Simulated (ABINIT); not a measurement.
# CsPbCl3 (Pm-3m): Bethe-Salpeter spectra with ABINIT, part 3 of 3

Aim: follow the lowest exciton of CsPbCl3 (Pm-3m) as the mesh is refined.

ABINIT 10.8.3; PBE and many-body steps on it, plane waves. Known limits of the many-body steps: not at the basis limit; no spin-orbit coupling; coarse k mesh; bindings not settled in the k mesh.

So far. Step 10 (Empty states on the mesh, 6×6×6 mesh, 38 bands): On this mesh the gap is 1.932 eV. Step 11 (k mesh (6×6×6)): The lowest state lies at 2.848 eV, 0.360 eV under the direct gap.

## 12. Empty states on the mesh, 8×8×8 mesh, 38 bands

This step: DFT, PBE, plane waves, norm-conserving pseudopotentials.

run.abi reads:

```
acell 3*1.0 Angstrom
rprim 
  5.605000000000 0.000000000000 0.000000000000
  0.000000000000 5.605000000000 0.000000000000
  0.000000000000 0.000000000000 5.605000000000
ntypat 3
znucl 55 82 17
natom 5
typat 1 2 3 3 3
xred 
  0.000000000000 0.000000000000 0.000000000000
  0.500000000000 0.500000000000 0.500000000000
  0.500000000000 0.500000000000 0.000000000000
  0.000000000000 0.500000000000 0.500000000000
  0.500000000000 0.000000000000 0.500000000000
pp_dirpath "pseudos"
pseudos "Cs.upf, Pb.upf, Cl.upf"
ecut 32
ngkpt 8 8 8
nshiftk 1
shiftk 0 0 0
kptopt 1
chksymbreak 0
iscf -2
irdden 1
istwfk *1
nband 38
nbdbuf 4
tolwfr 1e-09
nstep 60
prtvol 0
indata_prefix "in"
outdata_prefix "out"
tmpdata_prefix "tmp"
```

Launch:

```sh
> OMP_NUM_THREADS=1 mpirun -n 4 abinit run.abi > log
```

Numbers of over 12 decimals in the logs are rounded to 6 here.

What it wrote:

```text
.Version 10.8.3 of ABINIT. v10.8.2 released Aug 2026.

 Symmetries : space group Pm -3 m (#221); Bravais cP (primitive cubic)
[... echo of the input left out ...]
== DATASET  1 ==================================================================
-   mpi_nproc: 4, omp_nthreads: 1 (-1 if OMP is not activated)

--- !DatasetInfo
iteration_state: {dtset: 1, }
dimensions: {natom: 5, nkpt: 35, mband: 38, nsppol: 1, nspinor: 1, nspden: 1, mpw: 10315, }
cutoff_energies: {ecut:  32.0, pawecutdg:  -1.0, }
[...]
-0.14101   -0.06948   -0.06948   -0.06948    0.00536    0.00536    0.00536    0.00927
   0.00927    0.00927    0.22532    0.25983    0.25983    0.29325    0.29325    0.29325
   0.32954    0.32954    0.32954    0.40677    0.40677    0.40677
 prteigrs : prtvol=0 or 1, do not print more k-points.

== END DATASET(S) ==============================================================
================================================================================

 -outvars: echo values of variables after computation  --------
            nband          38
             nkpt          35
          spgroup         221
 [... the other variables as echoed above ...]

 Calculation completed.
```

It took 92 s on 4 MPI ranks of Arm Neoverse V2, shared host; peak memory 0.52 GiB.

Numbers from this step:

| Property | Result |
| --- | --- |
| gap | 1.932 eV |
| k of the valence top | 0.5, 0.5, 0.5 |
| k of the conduction bottom | 0.5, 0.5, 0.5 |
| least direct gap | 1.932 eV |
| k points computed | 35 |
| lowest point of the top converged band, above the valence top | 5.764 eV |

On this mesh the gap is 1.932 eV.

## 13. k mesh (8×8×8)

This step: Bethe-Salpeter equation on PBE with a scissors shift, plane waves, norm-conserving pseudopotentials.

Changes to run.abi since step 12:

```diff
@@ -23,10 +23,21 @@
 chksymbreak 0
-iscf -2
+istwfk *1
+occopt 1
+irdwfk 1
+optdriver 99
+bs_calctype 1
+mbpt_sciss 1.276 eV
+bs_loband 25
+nband 29
+bs_exchange_term 1
+bs_coulomb_term 21
+bs_coupling 0
+bs_algorithm 1
+bs_freq_mesh 0 6 0.05 eV
+zcut 0.1 eV
+ecuteps 3
+ecutwfn 16
+inclvkb 2
+mdf_epsinf 3.43
 irdden 1
-istwfk *1
-nband 38
-nbdbuf 4
-tolwfr 1e-09
-nstep 60
-prtvol 0
 indata_prefix "in"
```

What it wrote:

```text
.Version 10.8.3 of ABINIT. v10.8.2 released Aug 2026.

 Symmetries : space group Pm -3 m (#221); Bravais cP (primitive cubic)
[... echo of the input left out ...]
== DATASET  1 ==================================================================
-   mpi_nproc: 4, omp_nthreads: 1 (-1 if OMP is not activated)

--- !DatasetInfo
iteration_state: {dtset: 1, }
dimensions: {natom: 5, nkpt: 35, mband: 29, nsppol: 1, nspinor: 1, nspden: 1, mpw: 3695, }
cutoff_energies: {ecut:  16.0, pawecutdg:  -1.0, }
[...]
Writing KS-RPA macroscopic dielectric function without local fields to file: out_RPA_NLF_MDF
 Writing GW-RPA macroscopic dielectric function without local fields to file: out_GW_NLF_MDF
 Writing EXC Macroscopic dielectric function to file: out_EXC_MDF

== END DATASET(S) ==============================================================
================================================================================

 -outvars: echo values of variables after computation  --------
           etotal      0.0000000000E+00
            nband          29
             nkpt          35
          spgroup         221
 [... the other variables as echoed above ...]

 Calculation completed.
```

Elapsed: 7.3 min, on 4 MPI ranks; peak memory 1.6 GiB.

This step gave:

```
direct gap of the transition levels                            : 3.208 eV
transitions in the window                                      : 3072
first strong exciton (over a fiftieth of the strongest listed) : 2.935 eV
lowest state                                                   : 2.935 eV
binding of the lowest state below the direct gap               : 0.2732 eV
Coulomb term of one mesh cell                                  : 0.2657 eV
```

The binding is 1.0 times the screened Coulomb term of one mesh cell (0.27 eV), so it is not shown settled.

The lowest state lies at 2.935 eV, 0.273 eV under the direct gap.

## 14. Triplet (no exchange term)

Changes to run.abi since step 13:

```diff
@@ -18,3 +18,3 @@
 ecut 32
-ngkpt 8 8 8
+ngkpt 2 2 2
 nshiftk 1
@@ -31,4 +31,4 @@
 nband 29
-bs_exchange_term 1
-bs_coulomb_term 21
+bs_exchange_term 0
+bs_coulomb_term 11
 bs_coupling 0
@@ -40,4 +40,3 @@
 inclvkb 2
-mdf_epsinf 3.43
-irdden 1
+irdscr 1
 indata_prefix "in"
```

What it wrote:

```text
.Version 10.8.3 of ABINIT. v10.8.2 released Aug 2026.

 Symmetries : space group Pm -3 m (#221); Bravais cP (primitive cubic)
[... echo of the input left out ...]
== DATASET  1 ==================================================================
-   mpi_nproc: 4, omp_nthreads: 1 (-1 if OMP is not activated)

--- !DatasetInfo
iteration_state: {dtset: 1, }
dimensions: {natom: 5, nkpt: 4, mband: 29, nsppol: 1, nspinor: 1, nspden: 1, mpw: 3695, }
cutoff_energies: {ecut:  16.0, pawecutdg:  -1.0, }
[...]
Writing KS-RPA macroscopic dielectric function without local fields to file: out_RPA_NLF_MDF
 Writing GW-RPA macroscopic dielectric function without local fields to file: out_GW_NLF_MDF
 Writing EXC Macroscopic dielectric function to file: out_EXC_MDF

== END DATASET(S) ==============================================================
================================================================================

 -outvars: echo values of variables after computation  --------
           etotal      0.0000000000E+00
            nband          29
             nkpt           4
          spgroup         221
 [... the other variables as echoed above ...]

 Calculation completed.
```

Wall time 4.3 s (4 MPI ranks); peak memory 0.5 GiB; 17 s of CPU time.

The lowest triplet lies at 2.479 eV; without spin-orbit coupling triplets are dark, so no spectrum is read.

## 15. First band above the last

Changes to run.abi since step 14:

```diff
@@ -29,5 +29,5 @@
 mbpt_sciss 1.276 eV
-bs_loband 25
+bs_loband 29
 nband 29
-bs_exchange_term 0
+bs_exchange_term 1
 bs_coulomb_term 11
@@ -36,3 +36,3 @@
 bs_freq_mesh 0 6 0.05 eV
-zcut 0.1 eV
+zcut 0.15 eV
 ecuteps 3
```

What it wrote:

```text
.Version 10.8.3 of ABINIT. v10.8.2 released Aug 2026.

 Symmetries : space group Pm -3 m (#221); Bravais cP (primitive cubic)
================================================================================
 Values of the parameters that define the memory need of the present run
     intxc =       0    ionmov =       0      iscf =       7    lmnmax =       8
     lnmax =       8     mgfft =      40  mpssoang =       4    mqgrid =    3001
     natom =       5  nloc_mem =       1    nspden =       1   nspinor =       1
    nsppol =       1      nsym =      48    n1xccc =    2501    ntypat =       3
    occopt =       1   xclevel =       2
-    mband =          29        mffmem =           1         mkmem =           1
       mpw =        3695          nfft =       64000          nkpt =           4
================================================================================
  Rough estimation (10% accuracy) of disk space for files :
================================================================================

--------------------------------------------------------------------------------
------------- Echo of variables that govern the present computation ------------
--------------------------------------------------------------------------------
 -outvars: echo values of preprocessed input variables --------
            acell      1.8897261259E+00  1.8897261259E+00  1.8897261259E+00 Bohr

     bs_algorithm           1
     bs_freq_mesh      0.00000000E+00  2.20495933E-01  1.83746611E-03 Hartree
        bs_loband          29
      chksymbreak           0
             ecut      1.60000000E+01 Hartree
          ecuteps      3.00000000E+00 Hartree
          ecutwfn      1.60000000E+01 Hartree
-          fftalg         312
           irdscr           1
[...]
Together with 48 symmetry operations and time-reversal symmetry
 yields     8 points in the full Brillouin Zone.

 vcoul_init : cutoff-mode = AUXILIARY_FUNCTION
 q-points for optical limit:   1
     1)      0.000010    0.000020    0.000030
 setmesh: FFT mesh size selected  =    27x   27x   27
          total number of points  =        19683

 ==== Fundamental parameters for the solution of the Bethe-Salpeter equation: ====
 Algorithm: Direct diagonalization.
 Dimension of the v, W matrices,  npweps  = 305
 Cutoff for the wavefunctions,    npwwfn  = 3695
 Number of k-points in the IBZ,   nkibz   = 4
 Highest empty band included,     nband   = 29
 === Spin UP ===
 Number of resonant transitions          0
 Lowest occupied state                   29
 Highest occupied state                  26
 Lowest unoccupied state                 27
 Highest unoccupied state                29
 Minimum frequency [eV]           Emin    =   0.00
 Maximum frequency [eV]           Emax    =   6.00
 Frequency step [eV]              dE      =   0.05
 Lorentzian broadening [eV]       eta     =   0.15
 RPA L0 with KS energies and KS wavefunctions
 Scissors operator energy [eV] =          1.28
 Local fields effects (v term) included
 Excitonic effects (W term) included
 Full W_GG' included
 W is read from an external SCR file
 Resonant-only calculation (Hermitian case)

 Calculating epsilon_Macro(q-->0,w), along the following directions:
 q = (  1.685756  0.000000  0.000000) [r.l.u.]
 q = (  0.000000  1.685756  0.000000) [r.l.u.]
 q = (  0.000000  0.000000  1.685756) [r.l.u.]
 q = (  1.685756  0.000000  0.000000) [r.l.u.]
 q = (  0.000000  1.685756  0.000000) [r.l.u.]
 q = (  0.000000  0.000000  1.685756) [r.l.u.]
 Number of electrons calculated from density =   51.9563; Expected =   52.0000
 average of density, n =  0.043723
 r_s =    1.7609
 omega_plasma =   20.1703 [eV]

. Writing resonant excitonic Hamiltonian on file out_BSR; file size=   0.00 [Gb].

--- !ERROR
message: |
    Wrong number of transitions: my_hsize= 0

--- !ERROR
message: |
    Wrong number of transitions: my_hsize= 0

--- from the log ---
Wrong number of transitions: my_hsize= 0
```

Elapsed: 2.8 s, on 4 MPI ranks; peak memory 0.14 GiB.

The run stopped with an error after 2.8 s.

The program's words: Wrong number of transitions: my_hsize= 0

The fault put into this input: a window without a filled band.

## 16. The runs together

Times are wall times on 4 MPI ranks of Arm Neoverse V2, shared host, good to a factor of about two.

```tsv
run	mesh	transitions	broadening (eV)	direct gap (eV)	lowest state (eV)	binding (eV)	mesh cell's term (eV)	tallest peak (eV)	height	time
excitons	2×2×2	48	0.1	3.208	2.621	0.587	0.505	2.60	38.7	4.3 s
model screening	2×2×2	48	0.1	3.208	2.212	0.996	1.063	2.20	34.3	5 s
k mesh (4×4×4)	4×4×4	384	0.1	3.208	2.674	0.534	0.531	3.55	10.2	13 s
k mesh (6×6×6)	6×6×6	1296	0.1	3.208	2.848	0.360	0.354	3.95	6.45	82 s
k mesh (8×8×8)	8×8×8	3072	0.1	3.208	2.935	0.273	0.266	4.15	5.26	7.3 min
triplet (no exchange term)	2×2×2	48	0.1	3.208	2.479	0.729	0.505	-	-	4.3 s
```

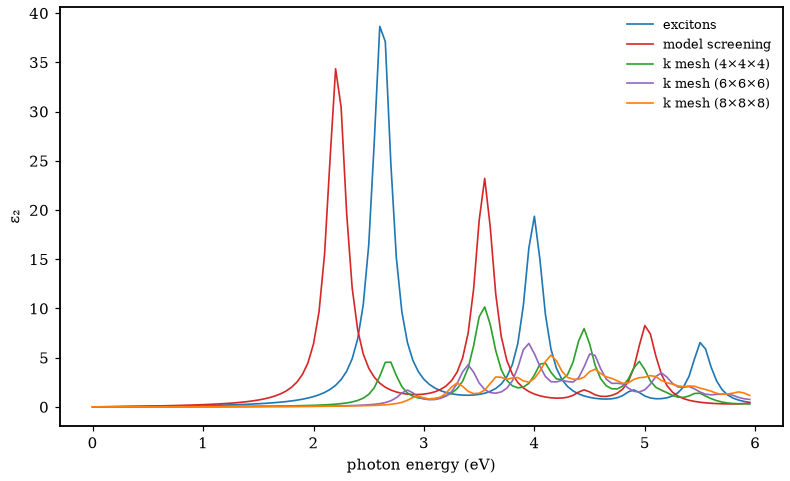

The spectra of the runs.

## 17. Summary of results

- excitons: lowest state 2.621 eV (not settled in the k mesh)
- model screening: lowest state 2.212 eV (not settled in the k mesh)
- k mesh (4×4×4): lowest state 2.674 eV (not settled in the k mesh)
- k mesh (6×6×6): lowest state 2.848 eV (not settled in the k mesh)
- k mesh (8×8×8): lowest state 2.935 eV (not settled in the k mesh)
- triplet (no exchange term): lowest state 2.479 eV (not settled in the k mesh)

What this shows: On the 2×2×2 mesh the lowest exciton lies at 2.621 eV, 0.587 eV below the direct gap; one cell of the mesh carries a screened Coulomb term of 0.50 eV, so this binding is not shown settled. Between the two densest meshes the binding falls by 0.98 of the fall in the mesh cell's term (the screened Coulomb energy of a charge repeated on the supercell that the mesh stands for). The binding is still 1.0 times that term, so the mesh does not resolve the exciton and no limit can be drawn. Model screening, against «excitons (2×2×2)»: the lowest state moves by −0.409 eV (keys changed: bs_coulomb_term, irdscr, mdf_epsinf and irdden). k mesh (4×4×4), against «model screening (2×2×2)»: the lowest state moves by +0.462 eV (keys changed: ngkpt). k mesh (6×6×6), against «k mesh (4×4×4)»: the lowest state moves by +0.174 eV (keys changed: ngkpt). k mesh (8×8×8), against «k mesh (6×6×6)»: the lowest state moves by +0.087 eV (keys changed: ngkpt). Triplet (no exchange term), against «excitons (2×2×2)»: the lowest state moves by −0.141 eV (keys changed: bs_exchange_term). Triplets are dark. A rigid shift treats all transitions alike. In the G0W0 table the openings from the upper filled bands to the empty bands at the same k run from +1.28 to +1.77 eV (median +1.46), where the shift is +1.28 eV, so peaks stand off by such differences. Lines within a few meV of each other can be one level split by numerical noise, or distinct levels. Screening is static and electronic alone, and only transitions inside the band window count. The 2×2×2 mesh is coarse for this cell, which bears on the long-range parts of exchange and screening. Where an edge is built on 6p states of lead, bismuth or thallium, scalar-relativistic gaps usually stand too wide, by a few tenths to over one eV. The many-body steps are scalar-relativistic: spin-orbit coupling is not in them.

[Paths, hosts, dates, memory and timing lines, banners, echoed tables and standing remarks are left out of the program output.]

[Logs are printed without paths, hosts, clocks, repeated set-up lines and the standing remarks that a program may print on its own settings, such as how far it seeks lower states.]

[Runs of the session that timed out or met a known fault of the program may be left out.]

[Hosts, paths, dates, database ids (printed as entryN), source tags and the programs' standing remarks are cut or masked in the printed files.]

[G0W0 gaps are taken among the corrected bands and points alone; a level outside them can change the order at an edge.]

[Where the unnamed code stands beside ABINIT at settings called matched, ABINIT's density can come from a denser mesh and the files from another edition; pairs whose starting gaps differed by over 0.03 eV were left out, so agreement reads better than it is.]
